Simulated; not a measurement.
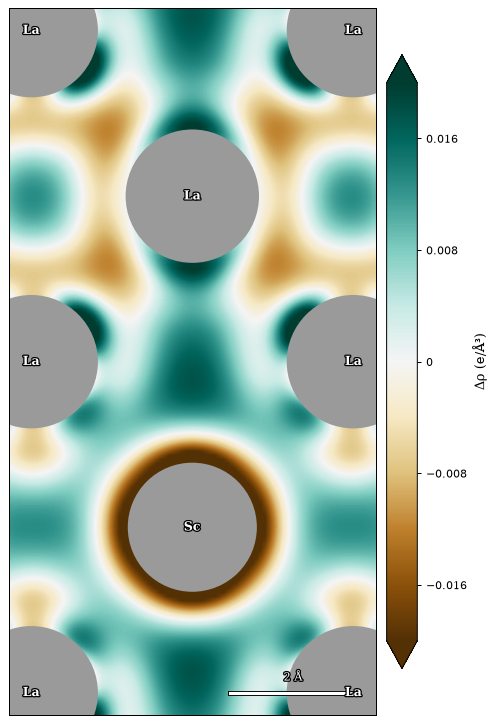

La₃Sc. Deformation density (self-consistent density less superposed neutral spherical atoms): a map on the (010) plane of the conventional cell, with grey discs over the atomic cores. Cores are masked to 1.0 Å (La) and 1.0 Å (Sc).

Space group I4/mmm. The cell comes from a database of computed structures, not from a measurement.

The calculation used an electronic-structure code, DFT r2SCAN, scalar-relativistic, plane waves, PAW.

Core electrons are frozen (PAW), so the fields are smoothed inside the atomic spheres.

```
La Sc
1.0
     5.07181    0.00000    0.00000
     0.00000    5.07181    0.00000
     0.00000    0.00000   10.42426
La Sc
6 2
Direct
  0.00000 0.50000 0.25000
  0.50000 0.00000 0.75000
  0.50000 0.00000 0.25000
  0.00000 0.50000 0.75000
  0.50000 0.50000 0.00000
  0.00000 0.00000 0.50000
  0.00000 0.00000 0.00000
  0.50000 0.50000 0.50000
```

Describe the bonding charge.

La–La (3.59 Å): Δρ is −0.017 e/Å³ at the midpoint.
- La–Sc (3.59 Å): Δρ is about zero at the midpoint.
- Over the whole cell, outside the masked cores, the largest gain lies at the edge of the masked core of La, and the largest loss lies at the edge of the masked core of Sc.
- The rearranged charge, half the integral of |Δρ|, is about 0.18 e an atom.
- Bader charges: La −0.03 and Sc +0.10 e. Among metals such charges hang on how the charge between the atoms is shared out.

The run took 98 s on 1 thread of Arm Neoverse N1 (shared host), peak memory 0.84 GiB.
